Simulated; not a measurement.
# AsF− (quartet): correlated methods under varied settings

What do other methods and options give for AsF− (quartet) at this geometry, and how long do they take?

Computed with an electronic-structure code, Gaussian basis. Level: the settings change from run to run.

15 further runs of the same task are left out: 6 that didn't finish, 9 set aside as unsound or not needed. Runs told in other sessions of the task aren't counted.

**1. The system**

The geometry is a PBE0/def2-TZVPD stationary point (not a proven minimum) of the parent state, kept for this charge and spin. No spin-orbit coupling is included. The filled d shell of As may be among the frozen orbitals whatever the setting's name suggests.

2 atoms, charge -1, spin multiplicity 4.

Atoms are counted from 1 here; the program's logs count them from 0.

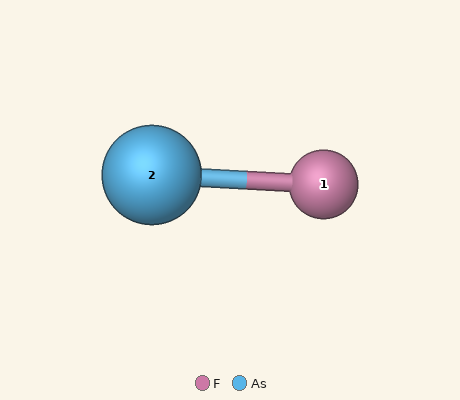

The structure; fluorine pink, arsenic blue; atoms are numbered from 1 in the order of the file.

**2. CCSD(T) on ROHF/6-31G***

Contents of in.yaml:

```yaml
crystal:
  periodic: [false, false, false]
  atoms:
    - {symbol: F, position_ang: [0.000000, 0.000000, 0.000000]}
    - {symbol: As, position_ang: [0.000000, 0.000000, 1.847000]}
basis:
  gaussian: {orbitals: "6-31G*"}
total_charge: -1
magnetization: {spin_polarized: false, initial_magnetization: 3}
correlation: {method: ccsd_t, electrons: outside_noble_gas, diis_vectors: 2}
accuracy: high
```

Run with:

```
> dft run in.yaml --threads 1 --pin off --events-out ev --progress --plain --max-ram 2393MiB
```

The log of the run:

```text
Functional definition: HF
  name "HF"
  cite "Fock, Z. Phys. 61, 126 (1930) doi:10.1007/BF01340294"
  parent pbe
  exchange = exact_x
  correlation = 0
785 factors; integrals over basis functions are off by at most 4.1e-9 eV
mean field evaluation 1: about -63489.8973 eV, gradient 2.4e1 eV
mean field evaluation 2: about -63489.9906 eV, gradient 2.3e1 eV
mean field evaluation 4: about -63491.7028 eV, gradient 2.7e0 eV
mean field evaluation 8: about -63491.7393 eV, gradient 2.5e-1 eV
mean field evaluation 16: about -63491.7397 eV, gradient 3.3e-7 eV
mean field evaluation 32: about -63487.3620 eV, gradient 6.6e-1 eV
mean field -63491.73972628 eV, -2333.2783986938 hartree, gradient 2.0e-8 eV, S^2 3.750000; 0 other end points of the search recorded, 0 dependent functions left out
15 core orbitals not correlated: weight in the atoms' cores, before any rotation towards them, 0.999 or more for the frozen orbitals, at most 0.001 for the correlated occupied ones
reference -63491.73972628 eV, -2333.2783986938 hartree; 8, 5 occupied and 27, 30 virtual orbitals, 785 factors
second order -6.88348303 eV of doubles, -0.04401382 eV of singles
cycle   1  -7.00830758 eV  change   -8.0e-2 eV  update   8.3e-2
cycle   2  -7.19856160 eV  change   -1.9e-1 eV  update   2.6e-2
cycle   3  -7.25559828 eV  change   -5.7e-2 eV  update   1.9e-2
cycle   4  -7.25904499 eV  change   -3.4e-3 eV  update   7.4e-3
cycle   5  -7.25981118 eV  change   -7.7e-4 eV  update   3.4e-3
cycle   6  -7.25674638 eV  change    3.1e-3 eV  update   1.0e-3
cycle   7  -7.25604332 eV  change    7.0e-4 eV  update   5.8e-4
cycle   8  -7.25574361 eV  change    3.0e-4 eV  update   2.0e-4
cycle   9  -7.25559004 eV  change    1.5e-4 eV  update   1.0e-4
cycle  10  -7.25556765 eV  change    2.2e-5 eV  update   4.7e-5
cycle  11  -7.25556280 eV  change    4.9e-6 eV  update   2.4e-5
cycle  12  -7.25556317 eV  change   -3.7e-7 eV  update   1.7e-5
cycle  13  -7.25555875 eV  change    4.4e-6 eV  update   7.3e-6
cycle  14  -7.25555985 eV  change   -1.1e-6 eV  update   4.3e-6
cycle  15  -7.25555786 eV  change    2.0e-6 eV  update   2.0e-6
cycle  16  -7.25555811 eV  change   -2.5e-7 eV  update   1.0e-6
cycle  17  -7.25555772 eV  change    3.9e-7 eV  update   6.4e-7
cycle  18  -7.25555795 eV  change   -2.3e-7 eV  update   2.8e-7
cycle  19  -7.25555789 eV  change    6.4e-8 eV  update   2.1e-7
cycle  20  -7.25555802 eV  change   -1.3e-7 eV  update   1.0e-7
cycle  21  -7.25555805 eV  change   -3.6e-8 eV  update   6.7e-8
cycle  22  -7.25555807 eV  change   -1.8e-8 eV  update   3.5e-8
cycle  23  -7.25555808 eV  change   -1.4e-8 eV  update   2.3e-8
cycle  24  -7.25555810 eV  change   -1.1e-8 eV  update   6.4e-8
cycle  25  -7.25555812 eV  change   -2.0e-8 eV  update   2.4e-8
cycle  26  -7.25555810 eV  change    1.3e-8 eV  update   1.4e-8
cycle  27  -7.25555810 eV  change    7.2e-9 eV  update   6.3e-9
cycle  28  -7.25555809 eV  change    2.5e-9 eV  update   3.5e-9
cycle  29  -7.25555809 eV  change   5.8e-10 eV  update  9.5e-10
perturbative correction -0.13845548 eV, -0.0050881450 hartree
Total energy: -63499.13373985 eV, -2333.5501236807 hartree
```

Wall time 3.4 s (1 thread of Arm Neoverse V1, shared host).

From the report: correlation -7.3940 eV; T1 0.022; largest double amplitude 0.04.

**3. MP2 on ROHF/def2-SVPD**

Contents of in.yaml:

```yaml
crystal:
  periodic: [false, false, false]
  atoms:
    - {symbol: F, position_ang: [0.000000, 0.000000, 0.000000]}
    - {symbol: As, position_ang: [0.000000, 0.000000, 1.847000]}
basis:
  gaussian: {orbitals: def2-SVPD}
total_charge: -1
magnetization: {spin_polarized: false, initial_magnetization: 3}
correlation: {method: mp2, electrons: outside_noble_gas}
accuracy: high
scf: {lower_state_search: light}
```

Same command.

The log of the run:

```text
Functional definition: HF
  name "HF"
  cite "Fock, Z. Phys. 61, 126 (1930) doi:10.1007/BF01340294"
  parent pbe
  exchange = exact_x
  correlation = 0
1034 factors; integrals over basis functions are off by at most 4.2e-9 eV
mean field evaluation 1: about -63487.5541 eV, gradient 2.9e1 eV
mean field evaluation 2: about -63487.7073 eV, gradient 2.9e1 eV
mean field evaluation 4: about -63490.5804 eV, gradient 3.2e0 eV
mean field evaluation 8: about -63490.6530 eV, gradient 3.5e-1 eV
mean field evaluation 16: about -63490.6545 eV, gradient 9.3e-6 eV
mean field evaluation 32: about -63489.1033 eV, gradient 2.8e1 eV
mean field -63490.65454033 eV, -2333.2385188458 hartree, gradient 3.1e-8 eV, S^2 3.750000; 1 other end points of the search recorded, 0 dependent functions left out
15 core orbitals not correlated: weight in the atoms' cores, before any rotation towards them, 0.999 or more for the frozen orbitals, at most 0.001 for the correlated occupied ones
reference -63490.65454033 eV, -2333.2385188458 hartree; 8, 5 occupied and 38, 41 virtual orbitals, 1034 factors
second order -7.92604860 eV of doubles, -0.03582859 eV of singles
Total energy: -63498.61641752 eV, -2333.5311124358 hartree
```

It took 2.7 s on 1 thread of Arm Neoverse V1, shared host.

**4. BCCD on ROHF/6-31G***

Contents of in.yaml:

```yaml
crystal:
  periodic: [false, false, false]
  atoms:
    - {symbol: F, position_ang: [0.000000, 0.000000, 0.000000]}
    - {symbol: As, position_ang: [0.000000, 0.000000, 1.847000]}
basis:
  gaussian: {orbitals: "6-31G*"}
total_charge: -1
magnetization: {spin_polarized: false, initial_magnetization: 3}
correlation: {method: bccd, electrons: outside_noble_gas}
scf: {lower_state_search: off}
```

The command is unchanged.

The log of the run:

```text
Functional definition: HF
  name "HF"
  cite "Fock, Z. Phys. 61, 126 (1930) doi:10.1007/BF01340294"
  parent pbe
  exchange = exact_x
  correlation = 0
these checks for a lower state are left out or cut short: stability, starts, cluster_reference, orbital_swaps, neighbouring_geometries, increment
456 factors; integrals over basis functions are off by at most 7.8e-4 eV
mean field evaluation 1: about -63489.9001 eV, gradient 2.4e1 eV
mean field evaluation 2: about -63489.9854 eV, gradient 2.3e1 eV
mean field evaluation 4: about -63491.7060 eV, gradient 2.7e0 eV
mean field evaluation 8: about -63491.7392 eV, gradient 2.4e-1 eV
mean field -63491.73954860 eV, -2333.2783921642 hartree, gradient 2.9e-6 eV, S^2 3.750000; 0 other end points of the search recorded, 0 dependent functions left out
15 core orbitals not correlated: weight in the atoms' cores, before any rotation towards them, 0.999 or more for the frozen orbitals, at most 0.001 for the correlated occupied ones
reference -63491.73954860 eV, -2333.2783921642 hartree; 8, 5 occupied and 27, 30 virtual orbitals, 456 factors
second order -6.88344270 eV of doubles, -0.04401484 eV of singles
cycle   1  -6.99938666 eV  change   -7.1e-2 eV  update   8.3e-2
cycle   2  -7.19167285 eV  change   -1.9e-1 eV  update   3.0e-2
cycle   3  -7.24436013 eV  change   -5.3e-2 eV  update   2.0e-2
cycle   4  -7.23239755 eV  change    1.2e-2 eV  update   7.6e-3
cycle   5  -7.22775539 eV  change    4.6e-3 eV  update   3.0e-3
cycle   6  -7.22697983 eV  change    7.8e-4 eV  update   8.9e-4
cycle   7  -7.22661922 eV  change    3.6e-4 eV  update   3.7e-4
cycle   8  -7.22670656 eV  change   -8.7e-5 eV  update   1.3e-4
cycle   9  -7.22678782 eV  change   -8.1e-5 eV  update   4.8e-5
cycle  10  -7.22677928 eV  change    8.5e-6 eV  update   2.0e-5
cycle  11  -7.22677957 eV  change   -2.9e-7 eV  update   8.6e-6
Total energy: -63498.96632817 eV, -2333.5439714151 hartree
Checks for a lower state left out: stability, starts, cluster_reference, orbital_swaps, neighbouring_geometries, increment
```

It took 1.3 s on 1 thread of Arm Neoverse V1, shared host.

From the report: correlation -7.2268 eV; largest double amplitude 0.04.

**5. CCSD(T) on UHF/aug-cc-pVDZ**

Contents of in.yaml:

```yaml
crystal:
  periodic: [false, false, false]
  atoms:
    - {symbol: F, position_ang: [0.000000, 0.000000, 0.000000]}
    - {symbol: As, position_ang: [0.000000, 0.000000, 1.847000]}
basis:
  gaussian: {orbitals: aug-cc-pVDZ}
total_charge: -1
magnetization: {spin_polarized: true, initial_magnetization: 3}
correlation: {method: ccsd_t, electrons: outside_noble_gas}
scf: {omitted_lower_state_checks: [cluster_reference]}
```

Launched as before.

The log of the run:

```text
Functional definition: HF
  name "HF"
  cite "Fock, Z. Phys. 61, 126 (1930) doi:10.1007/BF01340294"
  parent pbe
  exchange = exact_x
  correlation = 0
these checks for a lower state are left out or cut short: cluster_reference
638 factors; integrals over basis functions are off by at most 7.5e-4 eV
mean field evaluation 1: about -63492.0028 eV, gradient 3.9e1 eV
mean field evaluation 2: about -63492.0187 eV, gradient 3.9e1 eV
mean field evaluation 4: about -63499.9901 eV, gradient 6.5e0 eV
mean field evaluation 8: about -63500.4563 eV, gradient 4.2e-1 eV
mean field evaluation 16: about -63499.5255 eV, gradient 4.4e0 eV
mean field evaluation 32: about -63498.7703 eV, gradient 1.7e0 eV
mean field -63500.45996481 eV, -2333.5988615489 hartree, gradient 2.6e-6 eV, S^2 3.758699; 4 other end points of the search recorded, 0 dependent functions left out
15 core orbitals not correlated: weight in the atoms' cores, before any rotation towards them, 0.999 or more for the frozen orbitals, at most 0.001 for the correlated occupied ones
reference -63500.45996481 eV, -2333.5988615489 hartree; 8, 5 occupied and 36, 39 virtual orbitals, 638 factors
second order -8.17940086 eV of doubles, -0.00000000 eV of singles
cycle   1  -8.17083611 eV  change    8.6e-3 eV  update   1.0e-1
cycle   2  -8.42342907 eV  change   -2.5e-1 eV  update   4.0e-2
cycle   3  -8.50735849 eV  change   -8.4e-2 eV  update   2.2e-2
cycle   4  -8.50680427 eV  change    5.5e-4 eV  update   8.6e-3
cycle   5  -8.50385090 eV  change    3.0e-3 eV  update   5.2e-3
cycle   6  -8.50549156 eV  change   -1.6e-3 eV  update   3.0e-3
cycle   7  -8.50562272 eV  change   -1.3e-4 eV  update   1.5e-3
cycle   8  -8.50551827 eV  change    1.0e-4 eV  update   7.9e-4
cycle   9  -8.50575722 eV  change   -2.4e-4 eV  update   3.4e-4
cycle  10  -8.50571553 eV  change    4.2e-5 eV  update   1.2e-4
cycle  11  -8.50568463 eV  change    3.1e-5 eV  update   5.6e-5
cycle  12  -8.50570878 eV  change   -2.4e-5 eV  update   2.0e-5
cycle  13  -8.50570777 eV  change    1.0e-6 eV  update   7.1e-6
perturbative correction -0.25726625 eV, -0.0094543602 hartree
Total energy: -63509.22293882 eV, -2333.9208949042 hartree
Checks for a lower state left out: cluster_reference
```

Wall time 3.4 s (1 thread of Arm Neoverse V1, shared host).

From the report: ⟨S²⟩ of the determinant 3.759 (pure quartet: 3.75); correlation -8.7630 eV; T1 0.025; largest double amplitude 0.04.

**6. FCI/STO-3G**

Contents of in.yaml:

```yaml
crystal:
  periodic: [false, false, false]
  atoms:
    - {symbol: F, position_ang: [0.000000, 0.000000, 0.000000]}
    - {symbol: As, position_ang: [0.000000, 0.000000, 1.847000]}
basis:
  gaussian: {orbitals: STO-3G}
total_charge: -1
magnetization: {spin_polarized: false, initial_magnetization: 3}
correlation: {method: fci, electrons: outside_noble_gas}
scf: {lower_state_search: light}
output: {forces: true}
```

The command is unchanged.

The log of the run:

```text
Functional definition: HF
  name "HF"
  cite "Fock, Z. Phys. 61, 126 (1930) doi:10.1007/BF01340294"
  parent pbe
  exchange = exact_x
  correlation = 0
285 factors; integrals over basis functions are off by at most 9.6e-8 eV
mean field evaluation 1: about -62774.5206 eV, gradient 6.0e0 eV
mean field evaluation 2: about -62774.6554 eV, gradient 6.0e0 eV
mean field evaluation 4: about -62775.4048 eV, gradient 1.6e0 eV
mean field evaluation 8: about -62775.5170 eV, gradient 2.3e-2 eV
mean field -62775.51705790 eV, -2306.9577011040 hartree, gradient 1.3e-6 eV, S^2 3.750000; 0 other end points of the search recorded, 0 dependent functions left out
mean field evaluation 16: about -62773.6018 eV, gradient 9.9e0 eV
mean field evaluation 32: about -62767.4845 eV, gradient 5.3e0 eV
15 core orbitals not correlated, not the lowest: weight in the atoms' cores, before any rotation towards them, 0.995 or more for the frozen orbitals, at most 0.003 for the correlated occupied ones
reference -62775.51705790 eV, -2306.9577011040 hartree; 8, 5 occupied and 0, 3 virtual orbitals, 285 factors
state -62776.06138673 eV, -2306.9777048195 hartree
the calculation of the forces begins
Total energy: -62776.06138673 eV, -2306.9777048195 hartree
Atom 0 at     0.000000     0.000000     0.000000 Å, force    -0.000000    -0.000000    -7.398275 eV/Å
Atom 1 at     0.000000     0.000000     1.847000 Å, force     0.000000     0.000000     7.398275 eV/Å
Dipole moment:     0.000000     0.000000     0.009208 e Å
```

Run time: 0.45 s. Hardware: 1 thread of Arm Neoverse V1, shared host.

From the report: 16 determinants, symmetry A2.

**7. CCSDT(Q) on UHF/STO-3G**

Contents of in.yaml:

```yaml
crystal:
  periodic: [false, false, false]
  atoms:
    - {symbol: F, position_ang: [0.000000, 0.000000, 0.000000]}
    - {symbol: As, position_ang: [0.000000, 0.000000, 1.847000]}
basis:
  gaussian: {orbitals: STO-3G}
total_charge: -1
magnetization: {spin_polarized: true, initial_magnetization: 3}
correlation: {method: ccsdt_q, electrons: outside_noble_gas}
accuracy: high
output: {forces: true}
```

The command is unchanged.

The log of the run:

```text
Functional definition: HF
  name "HF"
  cite "Fock, Z. Phys. 61, 126 (1930) doi:10.1007/BF01340294"
  parent pbe
  exchange = exact_x
  correlation = 0
294 factors; integrals over basis functions are off by at most 7.5e-8 eV
mean field evaluation 1: about -62758.6506 eV, gradient 3.6e1 eV
mean field evaluation 2: about -62758.8281 eV, gradient 3.6e1 eV
mean field evaluation 4: about -62775.0012 eV, gradient 4.0e0 eV
mean field evaluation 8: about -62775.5235 eV, gradient 2.1e-4 eV
mean field evaluation 16: about -62758.6505 eV, gradient 3.6e1 eV
mean field evaluation 32: about -62768.9930 eV, gradient 1.4e1 eV
mean field evaluation 64: about -62771.7694 eV, gradient 4.7e-5 eV
mean field evaluation 96: about -62767.9511 eV, gradient 1.5e1 eV
mean field evaluation 128: about -62758.5339 eV, gradient 1.0e1 eV
mean field evaluation 160: about -62764.8680 eV, gradient 4.5e-2 eV
mean field evaluation 192: about -62752.3118 eV, gradient 6.9e-1 eV
mean field evaluation 224: about -62759.3166 eV, gradient 8.1e-1 eV
mean field -62775.51705797 eV, -2306.9577011068 hartree, gradient 2.3e-8 eV, S^2 3.750000; 2 other end points of the search recorded, 0 dependent functions left out
15 core orbitals not correlated, not the lowest: weight in the atoms' cores, before any rotation towards them, 0.994 or more for the frozen orbitals, at most 0.003 for the correlated occupied ones
reference -62775.51705797 eV, -2306.9577011068 hartree; 8, 5 occupied and 0, 3 virtual orbitals, 294 factors
second order -0.22341033 eV of doubles, -0.00000000 eV of singles
cycle   1  -0.28905381 eV  change   -6.6e-2 eV  update   5.7e-2
cycle   2  -0.38726045 eV  change   -9.8e-2 eV  update   3.8e-2
cycle   3  -0.52568878 eV  change   -1.4e-1 eV  update   3.0e-2
cycle   4  -0.52184193 eV  change    3.8e-3 eV  update   9.9e-3
cycle   5  -0.53855824 eV  change   -1.7e-2 eV  update   4.6e-3
cycle   6  -0.54969678 eV  change   -1.1e-2 eV  update   1.3e-3
cycle   7  -0.55018729 eV  change   -4.9e-4 eV  update   1.1e-3
cycle   8  -0.54562540 eV  change    4.6e-3 eV  update   1.2e-3
cycle   9  -0.54409119 eV  change    1.5e-3 eV  update   2.2e-4
cycle  10  -0.54454183 eV  change   -4.5e-4 eV  update   9.4e-5
cycle  11  -0.54454302 eV  change   -1.2e-6 eV  update   1.0e-6
cycle  12  -0.54453879 eV  change    4.2e-6 eV  update   7.3e-7
cycle  13  -0.54454589 eV  change   -7.1e-6 eV  update   1.7e-6
cycle  14  -0.54454566 eV  change    2.2e-7 eV  update   7.0e-8
cycle  15  -0.54454569 eV  change   -2.4e-8 eV  update   4.5e-8
cycle  16  -0.54454571 eV  change   -2.1e-8 eV  update   1.3e-8
cycle  17  -0.54454570 eV  change    5.4e-9 eV  update   6.6e-8
cycle  18  -0.54454587 eV  change   -1.6e-7 eV  update   3.5e-8
cycle  19  -0.54454571 eV  change    1.6e-7 eV  update   8.5e-8
cycle  20  -0.54454567 eV  change    3.5e-8 eV  update   3.1e-8
cycle  21  -0.54454568 eV  change   -9.1e-9 eV  update   2.4e-8
cycle  22  -0.54454568 eV  change   -2.2e-9 eV  update   5.9e-9
cycle  23  -0.54454566 eV  change    2.1e-8 eV  update   8.5e-9
cycle  24  -0.54454566 eV  change    1.4e-9 eV  update   1.6e-9
cycle  25  -0.54454566 eV  change   -2.0e-9 eV  update  7.3e-10
cycle  26  -0.54454566 eV  change   7.0e-10 eV  update  4.6e-10
perturbative correction 0.00000000 eV, 0.0000000000 hartree
the calculation of the forces begins
Total energy: -62776.06160363 eV, -2306.9777127907 hartree
Atom 0 at     0.000000     0.000000     0.000000 Å, force    -0.000000    -0.000000    -7.397843 eV/Å
Atom 1 at     0.000000     0.000000     1.847000 Å, force     0.000000     0.000000     7.397843 eV/Å
Dipole moment:     0.000000     0.000000     0.009115 e Å
```

Wall time 1.8 s (1 thread of Arm Neoverse V1, shared host).

From the report: ⟨S²⟩ of the determinant 3.750 (pure quartet: 3.75); correlation -0.5445 eV; T1 0.035; largest double amplitude 0.12.

**8. All runs side by side**

Where basis and cores are those of an earlier UCCSDT(Q)/aug-cc-pVDZ run (-63509.2617 eV), and the records show the same count of frozen orbitals and kind of state, the miss against it is given; a blank cell means that this couldn't be shown.

```tsv
level	correlated	functions	energy (eV)	from UCCSDT(Q) (meV)	time
CCSD(T) on ROHF/6-31G*	outside noble gas	50	-63499.1337		3.4 s
MP2 on ROHF/def2-SVPD	outside noble gas	61	-63498.6164		2.7 s
BCCD on ROHF/6-31G*	outside noble gas	50	-63498.9663		1.3 s
CCSD(T) on UHF/aug-cc-pVDZ	outside noble gas	59	-63509.2229	38.8	3.4 s
FCI/STO-3G	outside noble gas	23	-62776.0614		0.45 s
CCSDT(Q) on UHF/STO-3G	outside noble gas	23	-62776.0616		1.8 s
```

**9. Results**

```
quantity                          value
    runs                              6
quickest             FCI/STO-3G, 0.45 s
 slowest  CCSD(T) on ROHF/6-31G*, 3.4 s
```

What this shows: Total energies in different bases, with other cores or another treatment of relativity can't be set against each other. «valence» and «outside noble gas» are the program's key words; the logs give how many orbitals each freezes, and for Ga to Kr the 3d shell needn't follow the word's plain sense. CCSD(T) on ROHF/6-31G* took 8 times as long as FCI/STO-3G; the jobs differ in more than the method.
